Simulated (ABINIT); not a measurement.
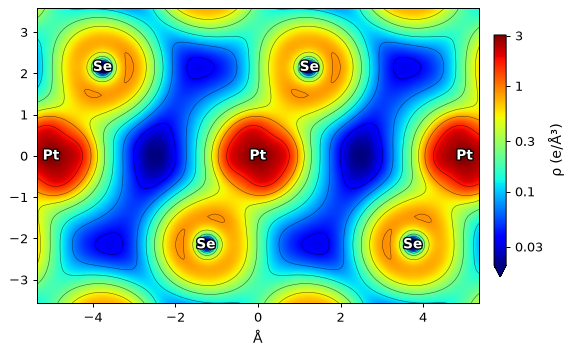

The picture shows: PtSe2. Valence pseudo-density on the (110) plane of the conventional cell.

Space group P-3m1; not relaxed (largest force 0.8 eV/Å); computed pressure about 9 GPa in this cell.

Computed with Kohn-Sham DFT of a periodic cell, PBE, JTH PAW PBE v2.0 (ABINIT 10.8.3).

The density is the valence pseudo-density of a PAW calculation; it isn't the true density close to the nuclei.

```xyz
3
Lattice="3.7240 0.0000 0.0000 -1.8620 3.2251 0.0000 0.0000 0.0000 5.0114" Properties=species:S:1:pos:R:3 pbc="T T T"
Pt    0.0000    0.0000    0.0000
Se    1.8620    1.0750    3.7585
Se    0.0000    2.1501    1.2528
```

Question: Read the bonding off the picture.

Answer:
- The plane passes through Pt and Se nuclei.
- Pt–Se (2.49 Å): the density is about 0.58 e/Å³ at the midpoint.
- Between the atoms the lowest density in this plane is 0.02 e/Å³.

Timing: the PBE single point behind this (3 atoms in its input) needed 41 s (wall time) on one thread of Arm Neoverse V1. Command: `abinit run.abi > log 2>&1`. The host was shared with other jobs.
